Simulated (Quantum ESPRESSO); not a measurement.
## Angle-resolved view of monolayer T-MgBr2, strain -4 %

How far below the vacuum do the levels of monolayer T-MgBr2, strain -4 % lie, and where along the normal do they sit?

Program: Quantum ESPRESSO 7.5. Level of theory: DFT, PBEsol, plane waves, ultrasoft GBRV pseudopotentials, scalar-relativistic. Results are calculated unless marked as measured.

## Step 1: The structure

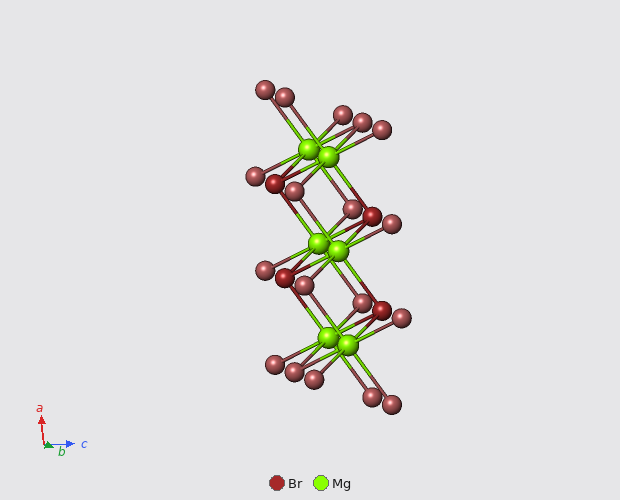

The cell as given, from the side, with the c axis across the page (bromine red, magnesium green). 2×1×1 cells are drawn. Some periodic images of atoms are drawn too.

The cell holds 3 atoms: 2 Br and 1 Mg. Its edges and angles: a = 3.658 Å, b = 3.658 Å, c = 18.130 Å, α = 90.0°, β = 90.0°, γ = 120.0°. It derives from MgBr2. How the cell was made: sheets cut from a layered crystal; 1 sheet; biaxial strain (%): -4. Regions: L1, 1 atom (1 Br); L2, 1 atom (1 Mg); L3, 1 atom (1 Br). Vacuum lies along c.

## Step 2: Self-consistent run

The self-consistent run comes first.

scf.in reads:

```
&control
  calculation = 'scf'
  prefix = 'pes'
  outdir = './tmp'
  pseudo_dir = './pp'
  tprnfor = .true.
/
&system
  ibrav = 0
  nat = 3
  ntyp = 2
  ecutwfc = 40.0
  ecutrho = 200.0
  occupations = 'smearing'
  nbnd = 20
  smearing = 'fd'
  degauss = 0.00147
/
&electrons
  conv_thr = 1.8e-08
  mixing_beta = 0.3
  electron_maxstep = 120
  mixing_mode = 'local-TF'
/
ATOMIC_SPECIES
Br 79.9040 br_pbesol_v1.4.uspp.F.UPF
Mg 24.3050 mg_pbesol_v1.4.uspp.F.UPF
CELL_PARAMETERS angstrom
 3.657599840 0.000000000 0.000000000
 -1.828799920 3.167572900 0.000000000
 0.000000000 0.000000000 18.129998190
ATOMIC_POSITIONS crystal
Br 0.333333330 0.666666670 0.585877030
Mg 0.000000000 0.000000000 0.500000000
Br 0.666666670 0.333333330 0.414122970
K_POINTS automatic
12 12 1 0 0 0
```

Started as:

```bash
OMP_NUM_THREADS=1 mpirun -n 8 pw.x -nk 8 -in scf.in > scf.out
```

The log of the run:

```text
Program PWSCF v.7.5 starts

     This program is part of the open-source Quantum ESPRESSO suite
     for quantum simulation of materials; please cite
         "P. Giannozzi et al., J. Phys.:Condens. Matter 21 395502 (2009);
         "P. Giannozzi et al., J. Phys.:Condens. Matter 29 465901 (2017);
         "P. Giannozzi et al., J. Chem. Phys. 152 154105 (2020);
          URL
     in publications or presentations arising from this work. More details at

     Parallel version (MPI & OpenMP), running on       8 processor cores
     Number of MPI processes:                 8
     Threads/MPI process:                     1

     MPI processes distributed on     1 nodes
     122881 MiB available memory on the printing compute node when the environment starts

     Current dimensions of program PWSCF are:
     Max number of different atomic species (ntypx) = 10
     Max number of k-points (npk) =  40000
     Max angular momentum in pseudopotentials (lmaxx) =  4
     Message from routine setup:
     using ibrav=0 with symmetry is DISCOURAGED, use correct ibrav instead

     K-points division:     npool     =       8
     Subspace diagonalization in iterative solution of the eigenvalue problem:
     a serial algorithm will be used

     G-vector sticks info
     --------------------
     sticks:   dense  smooth     PW     G-vecs:    dense   smooth      PW
     Sum         661     517    163                67703    48329    8037

     Using Slab Decomposition

     bravais-lattice index     =            0
     lattice parameter (alat)  =       6.9119  a.u.
     unit-cell volume          =    1417.4808 (a.u.)^3
     number of atoms/cell      =            3
     number of atomic types    =            2
     number of electrons       =        24.00
     number of Kohn-Sham states=           20
     kinetic-energy cutoff     =      40.0000  Ry
     charge density cutoff     =     200.0000  Ry
     scf convergence threshold =      1.8E-08
     mixing beta               =       0.3000
     number of iterations used =            8  local-TF  mixing
     Exchange-correlation= SLA  PW   PSX  PSC
                           (   1   4  10   8   0   0   0)

     celldm(1)=   6.911862  celldm(2)=   0.000000  celldm(3)=   0.000000
     celldm(4)=   0.000000  celldm(5)=   0.000000  celldm(6)=   0.000000

     crystal axes: (cart. coord. in units of alat)
               a(1) = (   1.000000   0.000000   0.000000 )
               a(2) = (  -0.500000   0.866025   0.000000 )
               a(3) = (   0.000000   0.000000   4.956802 )

     reciprocal axes: (cart. coord. in units 2 pi/alat)
               b(1) = (  1.000000  0.577351 -0.000000 )
               b(2) = (  0.000000  1.154701  0.000000 )
               b(3) = (  0.000000 -0.000000  0.201743 )

     PseudoPot. # 1 for Br read from file:
     ./pp/br_pbesol_v1.4.uspp.F.UPF
     Pseudo is Ultrasoft + core correction, Zval =  7.0
     Generated by new atomic code, or converted to UPF format
     Using radial grid of  879 points,  6 beta functions with:
                l(1) =   0
                l(2) =   0
                l(3) =   1
                l(4) =   1
                l(5) =   2
                l(6) =   2
     Q(r) pseudized with  8 coefficients,  rinner =    1.200   1.200   1.200
                                                       1.200   1.200

     PseudoPot. # 2 for Mg read from file:
     ./pp/mg_pbesol_v1.4.uspp.F.UPF
     Pseudo is Ultrasoft, Zval = 10.0
     Generated by new atomic code, or converted to UPF format
     Using radial grid of  821 points,  7 beta functions with:
                l(1) =   0
                l(2) =   0
                l(3) =   0
                l(4) =   1
                l(5) =   1
                l(6) =   2
                l(7) =   2
     Q(r) pseudized with  8 coefficients,  rinner =    1.200   1.200   1.200
                                                       1.200   1.200

     atomic species   valence    mass     pseudopotential
     Br                7.00    79.90400     Br( 1.00)
     Mg               10.00    24.30500     Mg( 1.00)

     12 Sym. Ops., with inversion, found

   Cartesian axes

     site n.     atom                  positions (alat units)
         1        Br     tau(   1) = (  -0.0000000   0.5773500   2.9040764  )
         2        Mg     tau(   2) = (   0.0000000   0.0000000   2.4784010  )
         3        Br     tau(   3) = (   0.5000000   0.2886750   2.0527256  )

     number of k points=    19  Fermi-Dirac smearing, width (Ry)=  0.0015
                       cart. coord. in units 2pi/alat
        k(    1) = (   0.0000000   0.0000000   0.0000000), wk =   0.0138889
        k(    2) = (   0.0000000   0.0962251   0.0000000), wk =   0.0833333
        k(    3) = (   0.0000000   0.1924502   0.0000000), wk =   0.0833333
        k(    4) = (   0.0000000   0.2886753   0.0000000), wk =   0.0833333
        k(    5) = (   0.0000000   0.3849004   0.0000000), wk =   0.0833333
        k(    6) = (   0.0000000   0.4811254   0.0000000), wk =   0.0833333
        k(    7) = (   0.0000000  -0.5773505   0.0000000), wk =   0.0416667
        k(    8) = (   0.0833333   0.1443376   0.0000000), wk =   0.0833333
        k(    9) = (   0.0833333   0.2405627   0.0000000), wk =   0.1666667
        k(   10) = (   0.0833333   0.3367878   0.0000000), wk =   0.1666667
        k(   11) = (   0.0833333   0.4330129   0.0000000), wk =   0.1666667
        k(   12) = (   0.0833333   0.5292380   0.0000000), wk =   0.1666667
        k(   13) = (   0.1666667   0.2886753   0.0000000), wk =   0.0833333
        k(   14) = (   0.1666667   0.3849004   0.0000000), wk =   0.1666667
        k(   15) = (   0.1666667   0.4811254   0.0000000), wk =   0.1666667
        k(   16) = (   0.1666667   0.5773505   0.0000000), wk =   0.0833333
        k(   17) = (   0.2500000   0.4330129   0.0000000), wk =   0.0833333
        k(   18) = (   0.2500000   0.5292380   0.0000000), wk =   0.1666667
        k(   19) = (   0.3333333   0.5773505   0.0000000), wk =   0.0277778

     Dense  grid:    67703 G-vectors     FFT dimensions: (  32,  32, 160)

     Smooth grid:    48329 G-vectors     FFT dimensions: (  27,  27, 144)

     Estimated max dynamical RAM per process >      85.52 MB

     Estimated total dynamical RAM >     568.43 MB

     Initial potential from superposition of free atoms

     starting charge      23.6997, renormalised to      24.0000

     negative rho (up, down):  4.149E-04 0.000E+00
     Starting wfcs are   13 randomized atomic wfcs +    7 random wfcs

     total cpu time spent up to now is        2.2 secs

     per-process dynamical memory:    52.3 Mb
[...]
total energy              =    -206.46742821 Ry
     estimated scf accuracy    <       0.00028723 Ry

     iteration #  6     ecut=    40.00 Ry     beta= 0.30
     Davidson diagonalization with overlap
     ethr =  1.20E-06,  avg # of iterations =  7.0

     negative rho (up, down):  2.487E-08 0.000E+00

     total cpu time spent up to now is        7.8 secs

     total energy              =    -206.46748061 Ry
     estimated scf accuracy    <       0.00007250 Ry

     iteration #  7     ecut=    40.00 Ry     beta= 0.30
     Davidson diagonalization with overlap
     ethr =  3.02E-07,  avg # of iterations =  4.5

     negative rho (up, down):  4.296E-07 0.000E+00

     total cpu time spent up to now is        8.6 secs

     total energy              =    -206.46752178 Ry
     estimated scf accuracy    <       0.00001885 Ry

     iteration #  8     ecut=    40.00 Ry     beta= 0.30
     Davidson diagonalization with overlap
     ethr =  7.85E-08,  avg # of iterations =  6.5

     negative rho (up, down):  1.505E-05 0.000E+00

     total cpu time spent up to now is        9.5 secs

     total energy              =    -206.46752934 Ry
     estimated scf accuracy    <       0.00001418 Ry

     iteration #  9     ecut=    40.00 Ry     beta= 0.30
     Davidson diagonalization with overlap
     ethr =  5.91E-08,  avg # of iterations =  6.5

     negative rho (up, down):  1.164E-04 0.000E+00

     total cpu time spent up to now is       10.3 secs

     total energy              =    -206.46753130 Ry
     estimated scf accuracy    <       0.00000408 Ry

     iteration # 10     ecut=    40.00 Ry     beta= 0.30
     Davidson diagonalization with overlap
     ethr =  1.70E-08,  avg # of iterations =  4.4

     negative rho (up, down):  1.500E-04 0.000E+00

     total cpu time spent up to now is       11.1 secs

     total energy              =    -206.46753282 Ry
     estimated scf accuracy    <       0.00000034 Ry

     iteration # 11     ecut=    40.00 Ry     beta= 0.30
     Davidson diagonalization with overlap
     ethr =  1.42E-09,  avg # of iterations =  5.0

     negative rho (up, down):  9.697E-05 0.000E+00

     total cpu time spent up to now is       11.9 secs

     total energy              =    -206.46753293 Ry
     estimated scf accuracy    <       0.00000026 Ry

     iteration # 12     ecut=    40.00 Ry     beta= 0.30
     Davidson diagonalization with overlap
     ethr =  1.10E-09,  avg # of iterations =  2.0

     negative rho (up, down):  8.029E-05 0.000E+00

     total cpu time spent up to now is       12.4 secs

     End of self-consistent calculation

          k = 0.0000 0.0000 0.0000 (  5979 PWs)   bands (ev):

   -77.2367 -44.1993 -44.1993 -44.1908 -17.4820 -16.9624  -6.8869  -4.4198
    -3.6613  -3.6613  -3.3581  -3.3581   1.5281   2.6925   3.4156   3.5019
     4.4625   5.5592   5.9178   5.9219

          k = 0.0000 0.0962 0.0000 (  5984 PWs)   bands (ev):

   -77.2367 -44.1997 -44.1994 -44.1907 -17.4398 -16.9344  -6.8402  -4.4492
    -3.9325  -3.7400  -3.6559  -3.3963   1.8184   3.0224   3.5267   3.5988
     4.5273   5.5149   5.6284   6.0688

          k = 0.0000 0.1925 0.0000 (  6018 PWs)   bands (ev):

   -77.2367 -44.2007 -44.1996 -44.1905 -17.3203 -16.8570  -6.7208  -4.8621
    -4.3369  -4.1962  -3.9330  -3.5087   2.4125   3.4864   3.7620   3.9619
     4.6193   5.1816   5.5831   6.0451

          k = 0.0000 0.2887 0.0000 (  6042 PWs)   bands (ev):

   -77.2366 -44.2021 -44.2000 -44.1903 -17.1443 -16.7508  -6.6208  -5.6368
    -4.9536  -4.2290  -4.1638  -3.6668   2.8587   3.2740   3.8789   4.3551
     4.8046   5.2321   5.7677   6.3130

          k = 0.0000 0.3849 0.0000 (  6062 PWs)   bands (ev):

   -77.2365 -44.2036 -44.2003 -44.1900 -16.9474 -16.6482  -6.7693  -6.2565
    -5.2442  -4.3693  -4.2536  -3.8223   2.5659   3.1644   3.7766   4.7166
     5.0306   5.6910   5.8827   6.4041

          k = 0.0000 0.4811 0.0000 (  6082 PWs)   bands (ev):

   -77.2365 -44.2046 -44.2006 -44.1899 -16.7787 -16.5849  -7.1094  -6.6141
    -5.1626  -4.5079  -4.3328  -3.9328   2.1765   3.1100   3.4999   4.8292
     5.6535   6.2884   6.2978   6.6631

          k = 0.0000-0.5774 0.0000 (  6074 PWs)   bands (ev):

   -77.2365 -44.2050 -44.2007 -44.1898 -16.7039 -16.5718  -7.2586  -6.7411
    -5.0622  -4.5565  -4.3962  -3.9726   2.0323   3.1169   3.3403   4.7769
     6.2543   6.5876   6.7103   7.0986

          k = 0.0833 0.1443 0.0000 (  6017 PWs)   bands (ev):

   -77.2367 -44.2004 -44.1996 -44.1906 -17.3590 -16.8816  -6.7565  -4.6517
    -4.2246  -4.1629  -3.7917  -3.5262   2.2614   3.4610   3.7228   3.8567
     4.5307   5.3806   5.4026   6.1815

          k = 0.0833 0.2406 0.0000 (  6032 PWs)   bands (ev):

[...]
4.7105   5.1671   5.5446   5.9760

          k = 0.0833 0.3368 0.0000 (  6072 PWs)   bands (ev):

[...]
4.9728   5.5125   5.7746   6.1350

          k = 0.0833 0.4330 0.0000 (  6060 PWs)   bands (ev):

[...]
5.3750   5.9091   6.1652   6.3429

          k = 0.0833 0.5292 0.0000 (  6076 PWs)   bands (ev):

[...]
5.7893   6.2815   6.8470   7.2264

          k = 0.1667 0.2887 0.0000 (  6049 PWs)   bands (ev):

[...]
5.0732   5.4001   5.5025   6.0769

          k = 0.1667 0.3849 0.0000 (  6069 PWs)   bands (ev):

[...]
5.4500   5.8620   6.0165   6.2040

          k = 0.1667 0.4811 0.0000 (  6086 PWs)   bands (ev):

[...]
5.7037   6.0499   6.6064   6.9096

          k = 0.1667 0.5774 0.0000 (  6087 PWs)   bands (ev):

   -77.2365 -44.2045 -44.2016 -44.1897 -16.6524 -16.5507  -7.0559  -6.5499
    -5.3514  -5.1257  -4.4498  -4.3184   2.5857   3.8404   4.1282   5.2689
     5.3862   6.9330   6.9717   7.2554

          k = 0.2500 0.4330 0.0000 (  6077 PWs)   bands (ev):

   -77.2365 -44.2039 -44.2018 -44.1898 -16.7263 -16.5549  -6.8072  -6.3026
    -5.6471  -5.0224  -4.7039  -4.2043   2.9865   3.8754   4.4252   5.6459
     5.9986   6.1499   6.5372   6.7380

          k = 0.2500 0.5292 0.0000 (  6068 PWs)   bands (ev):

   -77.2365 -44.2040 -44.2024 -44.1897 -16.6212 -16.5397  -6.8294  -6.3369
    -5.8618  -5.3628  -4.5833  -4.3210   2.8453   4.0709   4.3378   5.8282
     6.2063   6.6954   6.8879   7.3420

          k = 0.3333 0.5774 0.0000 (  6033 PWs)   bands (ev):

   -77.2364 -44.2033 -44.2033 -44.1897 -16.5584 -16.5584  -6.6643  -6.1849
    -6.1849  -5.6401  -4.4517  -4.4517   2.8878   4.2067   4.2067   6.5836
     6.7113   6.8272   6.8272   7.2564

     the Fermi energy is    -0.4248 ev

!    total energy              =    -206.46753293 Ry
     estimated scf accuracy    <       0.00000002 Ry
     smearing contrib. (-TS)   =       0.00000000 Ry
     internal energy E=F+TS    =    -206.46753293 Ry

     The total energy is F=E-TS. E is the sum of the following terms:
     one-electron contribution =    -671.19970638 Ry
     hartree contribution      =     334.07462170 Ry
     xc contribution           =     -56.12917843 Ry
     ewald contribution        =     186.78673019 Ry

     convergence has been achieved in  12 iterations

     negative rho (up, down):  8.029E-05 0.000E+00

     Forces acting on atoms (cartesian axes, Ry/au):

     atom    1 type  1   force =     0.00000000   -0.00000000    0.00138232
     atom    2 type  2   force =     0.00000000    0.00000000    0.00000000
     atom    3 type  1   force =     0.00000000    0.00000000   -0.00138232

     Total force =     0.001955     Total SCF correction =     0.000094

     XML data file, charge density, pseudopotentials, collected wavefunctions

     Called by init_run:

     Called by electrons:

     Called by c_bands:

     Called by *egterg:

     Called by h_psi:
                                        0.00s GPU  (     273 calls)

     General routines

     Parallel routines

=------------------------------------------------------------------------------=
   JOB DONE.
=------------------------------------------------------------------------------=
```

Elapsed: 13 s, on 8 MPI ranks of AMD EPYC 7B13 (Zen 3), shared host; 1.8 min of CPU time.

This step gave:

- free energy: -2809.1339 eV
- Fermi energy: -0.4248 eV
- gap on the k-mesh: 4.886 eV

## Step 3: Planar potential and vacuum level

pp.x writes the bare plus Hartree potential and average.x takes its planar mean, whose flat part in the vacuum is the vacuum level.

pp.in reads:

```
&inputpp
  prefix = 'pes'
  outdir = './tmp'
  filplot = 'v.dat'
  plot_num = 11
/
```

average.in reads:

```
1
v.dat
1.0
400
3
3.779
```

Started as:

```bash
OMP_NUM_THREADS=1 pp.x -in pp.in > pp.out
OMP_NUM_THREADS=1 average.x < average.in > average.out
```

The log of the run:

```text
[banner, memory and clock lines left out]
Program POST-PROC v.7.5 starts

          URL

     ./tmp/pes.save/

     IMPORTANT: XC functional enforced from input :
     Exchange-correlation= PBESOL
                           (   1   4  10   8   0   0   0)
     Any further DFT definition will be discarded
     Please, verify this is what you really want

     G-vector sticks info

     negative rho (up, down):  8.029E-05 0.000E+00

     Calling punch_plot, plot_num =  11
     Writing data to file  v.dat
     Message from routine chdens:
     namelist plot not found or invalid, exiting
```

It took 3.5 s on 1 MPI rank.

This step gave:

| Quantity | Value |
| --- | --- |
| ionisation potential, upper face | 7.016 eV |
| upper vacuum level less the lowest empty level (Kohn–Sham affinity) | 2.130 eV |
| ionisation potential, lower face | 7.016 eV |

The planar mean, electrostatic potential oscillates, so the rows of the table below give means over windows of 0.91 Å about each position, cut where the curve ends. Its maxima inside the range that stand out by 2 % of the span (Å: eV): 7.48: 9.28, 8.39: -0.881, 9.74: -0.881, 10.65: 9.28. Its minima: 6.93: 0.787, 8.11: -1.85, 9.06: -5.92, 10.02: -1.85, 11.20: 0.787.

From the valence-band maximum. The planar mean, electrostatic potential by z; means over each step:

| z (Å) | planar mean, electrostatic potential (eV) |
| --- | --- |
| 0.46 | 7.02 |
| 1.36 | 7.02 |
| 2.27 | 7.02 |
| 3.18 | 7.02 |
| 4.09 | 7.02 |
| 5.00 | 7.00 |
| 5.91 | 6.62 |
| 6.82 | 3.36 |
| 7.73 | 4.36 |
| 8.64 | -3.04 |
| 9.55 | -2.72 |
| 10.46 | 4.94 |
| 11.37 | 3.36 |
| 12.28 | 6.70 |
| 13.19 | 7.00 |
| 14.10 | 7.02 |
| 15.01 | 7.02 |
| 15.92 | 7.02 |
| 16.83 | 7.02 |
| 17.74 | 7.02 |

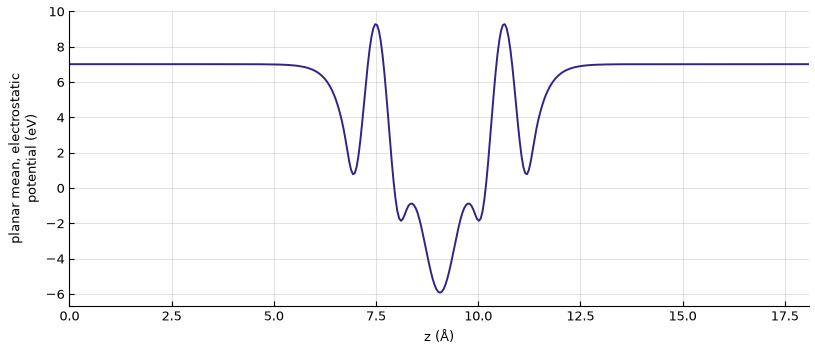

Planar mean, electrostatic potential against z.

(Part 1 of 2 ends here.)

[Logs are printed without paths, hosts, clocks, repeated set-up lines and the standing remarks that a program may print on its own settings, such as how far it seeks lower states.]

[Hosts, paths, dates, database ids (printed as entryN), source tags and the programs' standing remarks are cut or masked in the printed files.]

[Maps of the electrostatic potential energy from the unnamed code leave out the sawtooth potential of an applied field or a dipole correction, so their vacuum need not be flat; work functions include it.]
